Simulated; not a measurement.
# KI (Pm-3m): from the cell to its phonons, part 2 of 3

Aim: the vibrations of KI (Pm-3m), their spectra, and whether the structure is stable.

DFT LDA, scalar-relativistic, plane waves, PAW; PAW set soft_1.

So far. Step 3 (Bringing the structure to rest): Little changed from the start: no atom moved by 0.005 Å and no cell edge by 0.1 %. The relaxed cell has a = 4.121 Å (conventional setting).

**4. Tight relaxation**

Phonons need a cell at rest on their own settings, so the relaxation is repeated with tight tolerances on forces and stress, using the mesh and the filling of the phonon run that follows.

input.yaml

```yaml
crystal:
  lattice:
    - [4.1212984288, 0.0, 0.0]
    - [0.0, 4.1212984288, 0.0]
    - [0.0, 0.0, 4.1212984288]
  atoms:
    - { symbol: K, position: [0.0, 0.0, 0.0] }
    - { symbol: I, position: [0.5, 0.5, 0.5] }
kpoints:
  mp_grid: { grid: [8, 8, 8] }
hamiltonian:
  xc: lda
  pseudopotentials: { kind: paw, paw: { folder: soft_1 }, xc_functional: pbe }
scf:
  occupations: { method: fixed }
output:
  forces: true
  stress: true
  eigenvalues: true
  write_density: true
  write_potential: true
  elf: true
  volumetric_format: npy
relax:
  adjacent_minimum: "off"
  f_tol: 0.001
  max_steps: 60
  cell: { stress_tol: 0.01 }
```

Started as:

```bash
$ dft run input.yaml --threads 4 --pin off --max-ram 10240MiB --backend cpu --events-out ev --progress --plain --runs-dir out
```

Numbers of over 12 decimals in the logs are rounded to 6 here.

Log:

```text
[...]
Crystal: 2 atoms, lattice volume = 70.001 Å³
Basis set: ecut = 420 eV, 1357 PW (Γ)
Bands: 17, of which v1, the nominal top of the filled ones, is band 13 counted from 1 (12 counted from 0)
Symmetry: 48 space group operations
[...]
k-points: 35 of 512
[...]
k-point 34: bands = [... 9 lower, -6.0075, 2.8036, 2.8036, 2.8036, 10.3878, 10.3878, 10.3878, 13.9785]
--- Relaxed structure (1 steps of the walk, 1 accepted, 1 SCFs on fresh bases) ---
[...]
cell:  # Å, volume = 70.0007 Å³
    - [4.1212984288, 0.0, 0.0]
    - [0.0, 4.1212984288, 0.0]
    - [0.0, 0.0, 4.1212984288]
  atoms:
    - { symbol: K, position: [0.0, 0.0, 0.0] }
    - { symbol: I, position: [0.5, 0.5, 0.5] }
[key lines of the parts left out:]
SCF converged after 6 iterations
Free energy (F): -8855.113114 eV
Fermi energy:    4.893673 eV
P = ⅓ Tr σ = -0.0099 GPa (-0.099 kbar)
```

It took 1.8 s on 4 threads of Arm Neoverse V1, shared host; peak memory 0.41 GiB; 6.3 s of CPU time.

Little changed from the start: no atom moved by 0.005 Å and no cell edge by 0.1 %.

This step gave:

```
pressure           : -0.009901 GPa
direct gap on mesh : 3.533 eV
```

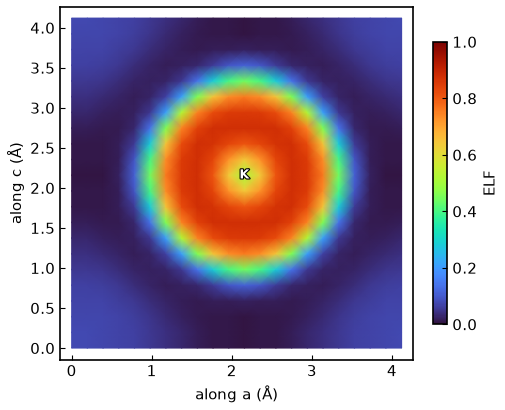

ELF in the ac plane at fractional y = 0.000, with atoms of K within 0.2 Å of it. It is the smooth field of the valence electrons, not physical close to the nuclei. The map starts off the cell's origin, so that atoms lie inside it.

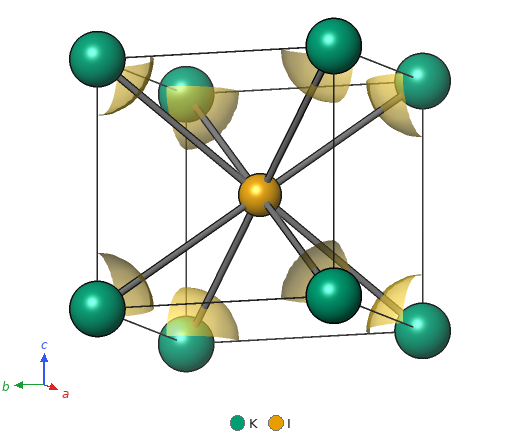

Surface of ELF = 0.8.

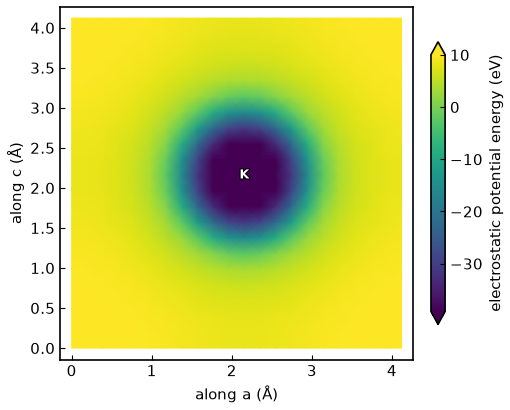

Electrostatic potential energy in the ac plane at fractional y = 0.000, with atoms of K within 0.2 Å of it. With pseudopotentials it is smooth inside the atoms' cores, unlike the true potential. The map starts off the cell's origin, so that atoms lie inside it.

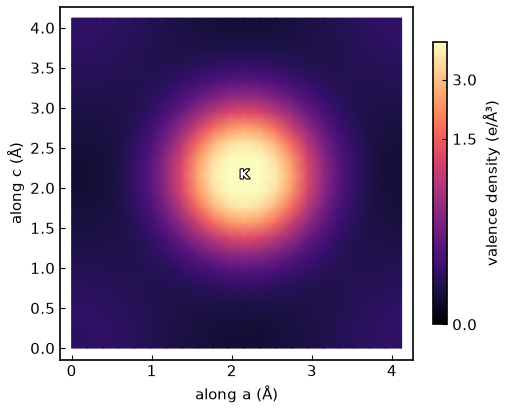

Valence density in the ac plane at fractional y = 0.000, with atoms of K within 0.2 Å of it. It is the smooth field of the valence electrons, not physical close to the nuclei. The map starts off the cell's origin, so that atoms lie inside it. The colour scale is stretched toward low values.

The forces vanish by symmetry and the pressure is -0.010 GPa, within the tolerances set. The cell now holds 35.00 Å³/atom.

**5. Zone-centre response**

The zone centre comes first: it holds the modes that light can see, as far as symmetry allows. The response to a homogeneous field gives the Born charges and the dielectric tensor, and its change with displacement the Raman tensors.

input.yaml, the sections that differ from step 4:

```yaml
output:
  eigenvalues: true
phonons:
  method: dfpt
  dielectric: true
  rigid_motions: translations
  raman: true
# crystal, kpoints, hamiltonian, scf: as in step 4
# relax: removed
```

Log:

```text
[...]
Crystal: 2 atoms, lattice volume = 70.001 Å³
Basis set: ecut = 420 eV, 1357 PW (Γ), exchange–correlation on 60×60×60 points (8 copies of the dense FFT grid, shifted against one another)
Bands: 17, of which v1, the nominal top of the filled ones, is band 13 counted from 1 (12 counted from 0)
Symmetry: 48 space group operations
k-points: 75 of 512 (irreducible under 8 space group operations, time reversal used)
[...]
SCF iter   1: F=—  HF=-8856.382701 eV  |F-HF|=—  |Δ(HF+E_count)|=         —  Δρ=4.63e-2  dr2=3.00e0  ethr=3.10e-3  ⟨swp⟩=4.1  Hψ=5768  notcnv=0  defer=114
[...]
SCF iter   9: F=-8855.113114 eV  HF=-8855.113114 eV  |F-HF|=7.28e-12  |Δ(HF+E_count)|=  3.42e-10  Δρ=1.19e-7  dr2=7.97e-12  ethr=1.00e-12  ⟨swp⟩=12.7  Hψ=9778  notcnv=0
SCF 1 converged in 9 iterations: F = -8855.113114 eV  dr2 = 7.97e-12
[...]
DFPT response loops at Γ: preconditioner auto → none (the input reference at scf.mixing.eps_inf says where Resta's filter doesn't serve); β = 0.50; Broyden in place of MSR1
── the response to a field inside a basis, on 10×10×10 k-points: an SCF that follows is theirs, and a resumed run solves both again ──
Bands: 14, of which v1, the nominal top of the filled ones, is band 13 counted from 1 (12 counted from 0)
k-points: 35 of 1000
[...]
Eigensolver: Dense (35 Hₖ)
SCF iter   1: F=—  HF=-8855.106580 eV  |F-HF|=—  |Δ(HF+E_count)|=         —  Δρ=9.04e-5  dr2=1.23e-6  ethr=1.00e-1
[...]
SCF iter   5: F=-8855.106581 eV  HF=-8855.106581 eV  |F-HF|=9.09e-12  |Δ(HF+E_count)|=  2.02e-10  Δρ=1.41e-7  dr2=1.51e-11  ethr=2.11e-12
SCF 1 converged in 5 iterations: F = -8855.106581 eV  dr2 = 1.51e-11
[...]
SCF converged after 9 iterations
Free energy (F): -8855.113114 eV
[...]
Internal energy: -8855.113114 eV  (E = F + TS)
E sigma→0 (E₀):  -8855.113114 eV
Fermi energy:    4.893674 eV
[...]
--- Band table (eV; the first three rows and the last of 75) ---
  k-point 0: bands = [... 9 lower, -6.7266, 4.4536, 4.4536, 4.4536, 8.2159, 9.1788, 9.1788, 13.2545]
  k-point 1: bands = [... 9 lower, -6.6380, 3.9361, 4.4615, 4.4615, 8.6138, 9.2998, 9.6808, 13.1931]
  k-point 2: bands = [... 9 lower, -6.4459, 3.0228, 4.4802, 4.4802, 9.2894, 9.6569, 10.9225, 13.1282]
  k-point 74: bands = [... 9 lower, -6.0075, 2.8036, 2.8036, 2.8036, 10.3878, 10.3878, 10.3878, 13.9785]
--- Phonons (Γ-DFPT): 2 representative perturbations + reference, on 75 of 512 k-points (Σ response iterations 6) ---
  k mesh reduced under 8 symmetry operations, with k and −k counted as one. Each operation leaves every solved perturbation unchanged. A smaller set is not considered because the run solves the response to a homogeneous field
  ASR residual: 1.014e-5 → 0.000e0 eV/Å²; symmetrization residual: 9.463e-6 eV/Å²
  ASR residual per site (eV/Å²): 9.39e-6 1.01e-5
  Γ frequencies (cm⁻¹): 0.00 0.00 0.00 88.12 88.12 88.12
  ε∞ (high-frequency dielectric tensor):
        3.575312     0.000000     0.000000
        0.000000     3.575312     0.000000
        0.000000     0.000000     3.575312
  ε⁰ (static dielectric tensor: ions relaxed, cell fixed):
        8.123367     0.000000     0.000000
        0.000000     8.123367     0.000000
        0.000000     0.000000     8.123367
  ε⁰ − ε∞ (ionic part):
        4.548055     0.000000    -0.000000
        0.000000     4.548055     0.000000
       -0.000000     0.000000     4.548055
  softest optical mode at Γ: 88.12 cm⁻¹; the repairs (sum rule, projections) moved no ω² at Γ by more than (0.68 cm⁻¹)²
  Born effective charges Z* (e; rows j = field, columns β = displacement):
    site 0:
         1.22541    0.00000    0.00000
         0.00000    1.22541    0.00000
        -0.00000    0.00000    1.22541
    site 1:
        -1.22541   -0.00000    0.00000
        -0.00000   -1.22541   -0.00000
         0.00000    0.00000   -1.22541
  Z* charge neutrality: 9.866e-4 e pre-enforcement
  solved inside a basis spanned on kpoints, on 10×10×10 k-points: ε∞ is read to err by 9.6e-3, Z* by 1.8e-2 e (field_mesh: kpoints solves on kpoints); Z* is corrected for what the basis lacks
  Raman tensors (in the event stream and the table raman_tensors.tsv): an entry may err by 1.3e-3 Å², one of the second-order susceptibility by 1.3e-19 pm/V (basis, points and sum rule); their sum over the sites missed zero by 6.397e-21 Å² ahead of its enforcement
  optical modes at Γ without the LO–TO term, one row a degenerate level:
      ω (cm⁻¹)  modes    IR ((D/Å)²/amu)  static Raman (Å⁴/amu)  depolarisation
         88.12      3             3.4772                 0.0000               —
  optical modes at Γ + LO–TO along q̂ = [1.0000, 0.0000, 0.0000]:
      ω (cm⁻¹)  modes    IR ((D/Å)²/amu)  static Raman (Å⁴/amu)  depolarisation
         88.12      2             2.3181                 0.0000               —
        132.83      1             1.1591                 0.0000               —
  optical modes at Γ + LO–TO along q̂ = [0.0000, 1.0000, 0.0000]:
      ω (cm⁻¹)  modes    IR ((D/Å)²/amu)  static Raman (Å⁴/amu)  depolarisation
         88.12      2             2.3181                 0.0000               —
        132.83      1             1.1591                 0.0000               —
  optical modes at Γ + LO–TO along q̂ = [0.0000, 0.0000, 1.0000]:
      ω (cm⁻¹)  modes    IR ((D/Å)²/amu)  static Raman (Å⁴/amu)  depolarisation
         88.12      2             2.3181                 0.0000               —
        132.83      1             1.1591                 0.0000               —
```

Elapsed: 64 s, on 4 threads; peak memory 0.88 GiB.

Numbers from this step:

| Quantity | Value |
| --- | --- |
| sum-rule residual before enforcement | 1.01e-5 eV/Å² |
| miss of the charge sum rule | 9.87e-4 e |
| estimated error of the dielectric tensor | 0.009610 |
| estimated error of the Born charges | 0.01808 e |
| point group | m-3m |
| highest optical mode at the zone centre (no LO-TO term) | 88.12 cm⁻¹ |
| lowest optical zone-centre mode | 88.12 cm⁻¹ |
| mean high-frequency dielectric constant | 3.575 |
| largest Born charge (third of the trace) | 1.225 e |
| mean static dielectric constant | 8.123 |
| top of the zone-centre spectrum with the field | 132.8 cm⁻¹ |

Without the LO-TO term. Patterns of degenerate modes are one choice out of their space. The modes at Γ (shares of kinetic energy by element, %):

```csv
mode,frequency (cm⁻¹),symmetry,K %,I %
1,0.0,acoustic,24,76
2,0.0,acoustic,24,76
3,0.0,acoustic,24,76
4,88.1,T1u,76,24
5,88.1,T1u,76,24
6,88.1,T1u,76,24
```

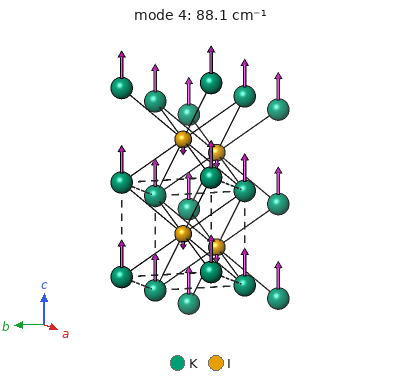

Displacement patterns of mode 4 at Γ; arrows are exaggerated. 2×1×2 cells are drawn. Some periodic images of atoms are drawn too.

Optical modes at the zone centre, without and with the macroscopic field of the longitudinal modes; each column is sorted by frequency, so a row need not hold one and the same mode. Modes with and without the field, by row:

```csv
rank among optical modes,no field (cm⁻¹),"q along (1, 0, 0) (cm⁻¹)"
1,88.1,88.1
2,88.1,88.1
3,88.1,132.8
```

Born charge (rows field, columns displacement) (e), principal values of the symmetric part by kind of site:

```csv
atom,atoms with these values,low,middle,high,mean
K1,1,1.23,1.23,1.23,1.23
I2,1,-1.23,-1.23,-1.23,-1.23
```

In full for K1:

```
1.23 0.00 0.00
0.00 1.23 0.00
0.00 0.00 1.23
```

High-frequency dielectric tensor:

```
3.58 0.00 0.00
0.00 3.58 0.00
0.00 0.00 3.58
```

Static dielectric tensor (ions relaxed, fixed cell):

```
8.12 0.00 0.00
0.00 8.12 0.00
0.00 0.00 8.12
```

Transverse modes. Infrared lines, with heights relative to the strongest:

```csv
position (cm⁻¹),label,relative intensity
88,T1u,100
```

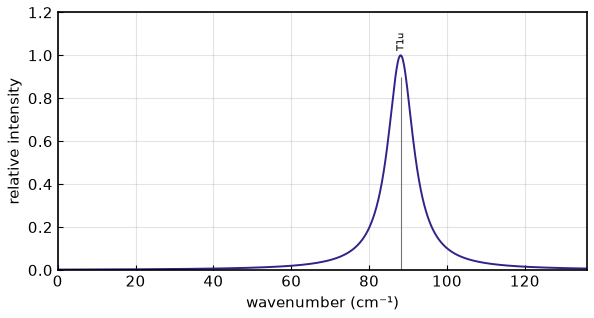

The infrared spectrum, broadened with Lorentzians of width 8 cm⁻¹; bars mark the lines.

Before it was imposed, the acoustic sum rule was missed by 1.0e-5 eV/Å² and the charge sum rule by 9.9e-4 e. Small misses are needed for a sound result but don't prove that mesh and cutoff are converged. The lowest optical mode is real, 88.1 cm⁻¹.

[end of part 2 of 3]

[Logs are printed without paths, hosts, clocks, repeated set-up lines and the standing remarks that a program may print on its own settings, such as how far it seeks lower states.]

[Hosts, paths, dates, database ids (printed as entryN), source tags and the programs' standing remarks are cut or masked in the printed files.]
